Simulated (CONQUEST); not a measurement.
Band-structure run, with input and output: ScSi$_{2}$

- system: ScSi$_{2}$ (P1, 6 atoms in the cell)
- method: Kohn-Sham DFT of a periodic cell, PBEsol, PseudoDojo NC PBEsol, spin-polarised (CONQUEST 1.3)

The structure derives from an entry of the Crystallography Open Database. It belongs to a series of runs on one base structure; here: atoms moved at random by about 0.02 A.

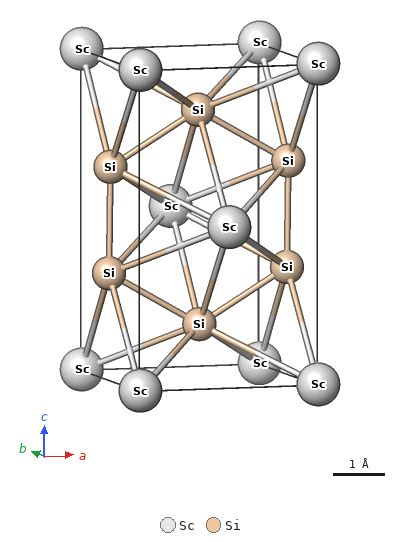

Figure 1. The structure (ball-and-stick view of the cell of the calculation, seen slightly off an axis). Near neighbours in the crystal (not all of them lie inside the picture): Sc has 12 Si at 2.83 to 2.90 Å; Si has 6 Sc at 2.83 to 2.90 Å and 3 Si at 2.10 to 2.14 Å.

Input file
```
IO.Title ScSi2
IO.Coordinates coords.dat
IO.FractionalAtomicCoords F
IO.Iprint 2
IO.Iprint_init 1
General.NumberOfSpecies 3
General.PseudopotentialType hamann
AtomMove.TypeOfRun static
AtomMove.FullStress T
Grid.GridCutoff 120
DM.SolutionMethod diagon
Diag.MPMesh F
Diag.kT 0.00099223
minE.SCTolerance 1e-6
SC.MaxIters 100
Spin.SpinPolarised T
Spin.FixSpin F
SC.LinearMixingFactor 0.3
SC.MaxPulay 8
minE.SelfConsistent F
General.LoadRho T
Diag.KspaceLines T
Diag.NumKptLines 12
Diag.NumKpts 10
IO.writeDOS T
%block ChemicalSpeciesLabel
1 44.960 Sc_1
2 44.960 Sc_2
3 28.090 Si
%endblock
%block Sc_1
Atom.SpinNeUp 5.7500
Atom.SpinNeDn 5.2500
%endblock
%block Sc_2
Atom.SpinNeUp 5.2500
Atom.SpinNeDn 5.7500
%endblock
%block Si
Atom.SpinNeUp 2.0000
Atom.SpinNeDn 2.0000
%endblock
%block Diag.KpointLines
0.000000 0.000000 0.000000
0.500000 0.000000 0.000000
0.500000 0.000000 0.000000
0.500000 0.500000 0.000000
0.500000 0.500000 0.000000
0.000000 0.500000 0.000000
0.000000 0.500000 0.000000
0.000000 0.000000 0.000000
0.000000 0.000000 0.000000
0.000000 0.000000 0.500000
0.000000 0.000000 0.500000
0.500000 0.000000 0.500000
0.500000 0.000000 0.500000
0.500000 0.500000 0.500000
0.500000 0.500000 0.500000
0.000000 0.500000 0.500000
0.000000 0.500000 0.500000
0.000000 0.000000 0.500000
0.000000 0.500000 0.000000
0.000000 0.500000 0.500000
0.500000 0.000000 0.500000
0.500000 0.000000 0.000000
0.500000 0.500000 0.000000
0.500000 0.500000 0.500000
%endblock
```

Machine: 1 thread of Intel Xeon (Granite Rapids), 64 GiB of memory available, shared host.

Launch command:
```bash
Conquest (self-consistent run, then this one in the same folder)
```

Log
```
Simulation cell dimensions:     6.9164 a0 x     7.3132 a0 x    11.9796 a0

      Atomic coordinates (a0)
         Atom         X         Y         Z  Species
            1    0.0345    7.2894    0.0314        1
            2    3.4927    7.2894    6.0212        2
            3    3.4221    3.6577   10.0132        3
            4    6.8803    3.6577    4.0234        3
            5    0.0021    3.6041    7.9985        3
            6    3.4603    3.6041    2.0087        3
    Using
        This calculation includes non-local pseudopotentials,
         with a maximum core radius of      8.11966410

    Job title: ScSi2
    Job to be run: static calculation

    Ground state search:
      Support functions represented with PAO basis
      1:1 PAO to SF mapping
      Spin-polarised electrons; population difference free
      Solving for the K matrix using diagonalisation
      Using Fermi-Dirac smearing

    Integration grid size:     36 x   40 x   60

    Integration grid spacing:  0.192 a0 x 0.183 a0 x 0.200 a0

    Number of species:  3
    --------------------------------------------------------
    |   #  mass (au)  Charge (e)  SF Rad (a0)  NSF  Label  |
    --------------------------------------------------------
    |   1     44.960      11.000        8.386   16  Sc_1   |
    |   2     44.960      11.000        8.386   16  Sc_2   |
    |   3     28.090       4.000        7.387    8  Si     |
    --------------------------------------------------------

    LibXC version:  6. 2. 2
    Using the GGA functional Perdew, Burke & Ernzerhof SOL
    Using the GGA functional Perdew, Burke & Ernzerhof SOL

           radial cut-off to be used is taken to be max PAO cut-off radius for this species:    8.119664

           greatest ang. mom. for making density from PAOs:  2

           radial cut-off to be used is taken to be max PAO cut-off radius for this species:    8.119664

           greatest ang. mom. for making density from PAOs:  2

           radial cut-off to be used is taken to be max PAO cut-off radius for this species:    7.035999

           greatest ang. mom. for making density from PAOs:  1
    Minimum blocs/proc is     1350. Maximum blocs/proc is     1350
    set_atom_dens: In set_atomic_density, electrons (spin=1):      19.000000000000
    set_atom_dens: In set_atomic_density, electrons (spin=2):      19.000000000000
 matrix_size & matrix_size_padH =           64          64

    Screened ion int: energy:     -82.272933213921 Ha

          Harris-Foulkes Energy            :      -113.429866343489692 Ha
          GroundState Energy (E-(1/2)TS)   :      -113.429989113492368 Ha
          Free Energy (E-TS)               :      -113.430111883495030 Ha
          DFT Total Energy                 :      -113.503703321500751 Ha
          Total number of electrons        :        38.000010217208185
          Number of electrons spin up      :        19.000005108218438
          Number of electrons spin down    :        19.000005108989747
          Spin polarisation (NeUP - NeDN)  :        -0.000000000771308
      | Number of electrons (u/d)=        19.000005       19.000005
      |* band energy as 2Tr[K.H] =       -32.254626882635968 Ha
      |  screened ion-ion energy =       -82.272933213920908 Ha
      |  Ha correction           =         0.313858928221893 Ha
      |  XC correction           =         0.783834824845296 Ha
      | GS Energy as E-(1/2)TS   =      -113.429989113492368 Ha
      | Free Energy as E-TS      =      -113.430111883495030 Ha
      |* Harris-Foulkes energy   =      -113.429866343489692 Ha
      |* DFT total energy        =      -113.503703321500751 Ha
      |  estimated accuracy      =         0.073836978011059 Ha
    get_E_and_F: Change in energy during last step of electronic optimisation:  0.00000E+00

    BIBLIOGRAPHY: Please consider citing the following references in the conquest.bib file

    CONQUEST:         Bowler2002pt, Miyazaki2004, Nakata2020
    Basis:            Bowler2019
    DM:               Bowler:2006xr
    Pseudopotentials: Hamann2013, Bowler2019
    XC references from LibXC:
```

File coords.dat
```
    6.9163976161     0.0000000000     0.0000000000
    0.0000000000     7.3132401023     0.0000000000
    0.0000000000     0.0000000000    11.9795520770
6
  0.0344920749   7.2894355058   0.0313984060 1 T T T
  3.4926908830   7.2894355058   6.0211744445 2 T T T
  3.4221401691   3.6576804710  10.0132224093 3 T T T
  6.8803389772   3.6576804710   4.0234463708 3 T T T
  0.0021267923   3.6040817343   7.9984654024 3 T T T
  3.4603256003   3.6040817343   2.0086893638 3 T T T
```

Summary

| quantity | value |
| --- | --- |
| outcome | converged |
| space group (tolerance 0.01 Å) | P1 (1) |
| electrons treated | 38 |
| Fermi energy of the self-consistent step | −5.240 eV |
| gap on the band path | 0.00 eV |
| net moment of the cell | 0.00 μB |
| wall time | 15 s |
| peak memory | 0.63 GiB |

Notes

Settings chosen away from the usual ones: atoms moved at random by about 0.02 A. The settings depart from the standard set-up of this series, which can bear on the numbers. Points of doubt noted for this run: small atomic basis.
